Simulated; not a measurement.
Sn: single-point calculation

System: Sn (Immm, 1 atom in the cell).
Method: DFT r2SCAN, scalar-relativistic, plane waves, PAW, no spin polarisation.

The structure derives from a Materials Project entry. It belongs to a series of runs on one base structure; here: ratio of the length along z to the lengths across it x 1.2, volume and fractional coordinates fixed.

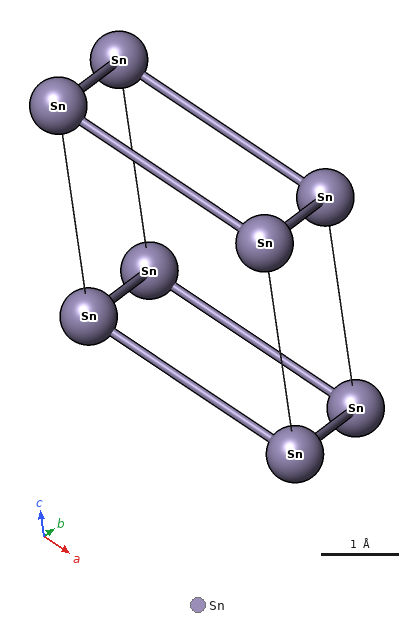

The structure (ball-and-stick view of the reduced cell, seen slightly off an axis). An atom can appear more than once, as a periodic image.

Input file:
```yaml
crystal:
  lattice:
    - [-1.6247354043, 1.670853698, 2.6405568838]
    - [1.6247354043, -1.670853698, 2.6405568838]
    - [1.6247354043, 1.670853698, -2.6405568838]
  atoms:
    - { symbol: Sn, position: [0.0, 0.0, 0.0] }
basis:
  ecutwfc: 500
kpoints:
  mp_grid: { grid: [22, 22, 22] }
hamiltonian:
  xc: r2scan
scf:
  occupations: { method: gaussian, width: 0.15 }
output:
  forces: true
  stress: true
  eigenvalues: true
```

Launch command:
```bash
dft run input.yaml --threads 1 --pin off --max-ram 2560MiB --backend cpu --events-out ev --progress --plain --runs-dir out
```

The program's output:
```
Engine: dft, x86_64-unknown-linux-gnu
Pseudopotentials: kind: paw
Pseudopotential: Sn, paw, valence charge 14, recommended cutoff 500 eV (meta_gga), Sn.paw
Functional definition: r2SCAN
  parameter k0 = 0.174
  parameter k1 = 0.065
  parameter a1 = 4.9479
  exchange = r2scan_x(k0 = k0, k1 = k1, a1 = a1)
  correlation = r2scan_c
Crystal: 1 atoms, lattice volume = 28.673 Å³
Basis set: ecut = 500 eV, 739 PW (Γ), exchange–correlation on 108×108×108 points (64 copies of the dense FFT grid, shifted against one another)
Bands: 11, of which v1, the nominal top of the filled ones, is band 7 counted from 1 (6 counted from 0)
Symmetry: 8 space group operations
Space group: Immm (ITA 71), of the structure as read, at distance tolerance 3.1e-5 Å
k-points: 1530 of 10648
Non-local potential: Sn, projectors of the file, l = 0: 2, l = 1: 2, l = 2: 2, l = 3: 2
PAW form: soft (Blöchl's): semilocal exchange-correlation on the pseudo side does not see the compensation charge
PAW frozen core: Sn, regenerated for the run's functional (the file was generated under x = pbe(κ = 0.804, μ = 0.2195149727645171), c = pbe(β = 0.06672455060314922))
PAW one-centre angular grid: Sn, 590 points (default); XC on 249 of its mesh's 2787 points in the sphere
Initial density: superposition of atomic densities (neutral atoms: chi_scale 0, normalization atom), corrected by the library's trained network
Initial wavefunctions: pseudopotential atomic-orbital guess
Functional: x = r2scan, c = r2scan; τ floored in thin density (d = 2e-4 eV/Å³)
SCF iter   1: F=—  HF=-6038.382359 eV  |F-HF|=—  |Δ(HF+E_count)|=         —  Δρ=4.38e-3  dr2=2.58e-3  dr2_τ=1.37e-4  ethr=1.77e-3  ⟨swp⟩=5.0  Hψ=98403  notcnv=0
preconditioner: auto → Kerker (q_TF=auto, 2.421 Å⁻¹)  [metal: Δε(μ)=0.011 eV  Ē_g=23.926 eV  σ=0.150 eV  W_gap=0.04  n_scr=10 (ndim 8)  ℏωp=25.9 eV  f_vac=0.000  D(μ)=0.54/eV (n_scr^D=0)]
SCF iter   2: F=—  HF=-6038.386668 eV  |F-HF|=—  |Δ(HF+E_count)|=   4.31e-3  Δρ=2.31e-3  dr2=8.22e-4  dr2_τ=2.04e-5  ethr=1.84e-5  ⟨swp⟩=3.0  Hψ=40106  notcnv=0  defer=3
SCF iter   3: F=—  HF=-6038.387132 eV  |F-HF|=—  |Δ(HF+E_count)|=   4.64e-4  Δρ=5.68e-4  dr2=9.69e-5  dr2_τ=1.77e-6  ethr=5.87e-6  ⟨swp⟩=2.0  Hψ=19647  notcnv=0  defer=3
SCF iter   4: F=—  HF=-6038.387231 eV  |F-HF|=—  |Δ(HF+E_count)|=   9.87e-5  Δρ=2.26e-4  dr2=1.82e-5  dr2_τ=8.31e-8  ethr=6.92e-7  ⟨swp⟩=2.3  Hψ=22177  notcnv=0  defer=3
SCF iter   5: F=—  HF=-6038.387254 eV  |F-HF|=—  |Δ(HF+E_count)|=   2.28e-5  Δρ=4.34e-5  dr2=7.70e-7  dr2_τ=6.22e-9  ethr=1.30e-7  ⟨swp⟩=2.0  Hψ=19641  notcnv=0  defer=6
SCF iter   6: F=-6038.387255 eV  HF=-6038.387255 eV  |F-HF|=4.42e-8  |Δ(HF+E_count)|=   1.23e-6  Δρ=1.08e-5  dr2=3.10e-8  dr2_τ=4.12e-10  ethr=7.14e-10  ⟨swp⟩=4.6  Hψ=81948  notcnv=0
SCF 1 converged in 6 iterations: F = -6038.387255 eV  dr2 = 3.10e-8
  greatest PAW one-centre occupation: 0.991 electrons in one spin orbital (limit 2), on the Sn atom at site 0 (counted from 0), in its partial waves of l = 2
SCF converged after 6 iterations
Free energy (F): -6038.387255 eV
Harris-Foulkes:  -6038.387255 eV  (|F-HF|=4.42e-8)
Internal energy: -6038.381223 eV  (E = F + TS)
E sigma→0 (E₀):  -6038.384239 eV
Entropy (-TS):   -0.006032 eV (-6.032 meV/atom)
Fermi energy:    10.088838 eV
--- Per-component energies (eV) ---
  E_band       = -100.280177
  E_kinetic    = 184.982231
  E_local      = -862.320864  (includes V_loc(G=0)·N_el)
  E_nonlocal   = -33.247492
  E_hartree    = 534.428088
  E_xc         = -374.731445
  E_vxc        = -104.567644  (∫ρ·V_xc dr)
  E_paw        = -4157.317718  (= ΣΔE_a)
  E_vpaw       = -360.747922  (= ΣTr[D̂ρ^β])
  E_aug_tail   = -0.000000  (compensation charges beyond the density's cutoff)
  E_vtau       = 6.766531  (kinetic-family band-sum trace: ∫τ·v_τ [+ j·A + Jᵃ·Aᵃ] dr)
  E_ewald      = -1330.909342
  E_core_change = 0.735320  (= ΣΔE_core)
  E_smearing   = -0.006032  (= −TS)
  E_closure    = 0.000000  (closes the sum)
  Σ components = -6038.387255   (vs F -6038.387255, Δ=0.00e0)
--- Forces (eV/Å), atoms counted from 1 ---
  atom   1  Sn     0.00000000     0.00000000     0.00000000
  max |Σ_I F_I| component: 4.93e-32 eV/Å
--- Stress (GPa, compression-positive) ---
       -1.689762      -0.000000      -0.000000
       -0.000000      -2.561544       0.000000
       -0.000000       0.000000      -2.239001
  P = ⅓ Tr σ = -2.1634 GPa (-21.634 kbar)
--- Band table (eV; the first three rows and the last of 1530) ---
  k-point 0: bands = ["-12.2957", "-12.2183", "-12.2172", "-12.2017", "-12.1238", "-1.2535", "17.4193", "17.6528", "18.1892", "21.4874", "21.6992"]
  k-point 1: bands = ["-12.2905", "-12.2183", "-12.2155", "-12.2018", "-12.1257", "-1.1910", "17.1100", "17.3988", "17.8506", "20.7960", "22.1827"]
  k-point 2: bands = ["-12.2753", "-12.2205", "-12.2107", "-12.1998", "-12.1312", "-1.0035", "16.3602", "16.7771", "17.1098", "19.8648", "22.7930"]
  k-point 1529: bands = ["-12.3480", "-12.2708", "-12.0944", "-12.0892", "-12.0883", "3.7587", "5.7985", "12.9326", "13.7257", "16.6627", "17.4895"]
```

Summary:

| quantity | value |
| --- | --- |
| outcome | converged |
| space group (tolerance 0.01 Å) | Immm (71) |
| electrons treated | 14 |
| free energy | −6038.3873 eV |
| Fermi energy | 10.089 eV |
| gap on the k-point mesh | none (metallic) |
| pressure | −2.16 GPa |
| largest force (length of the vector) | under 0.001 eV/Å |
| hardware | 1 thread of Intel Xeon @ 2.70GHz, 189 GiB of memory available, shared host |
| wall time | 56 s |
| peak memory | 0.93 GiB |
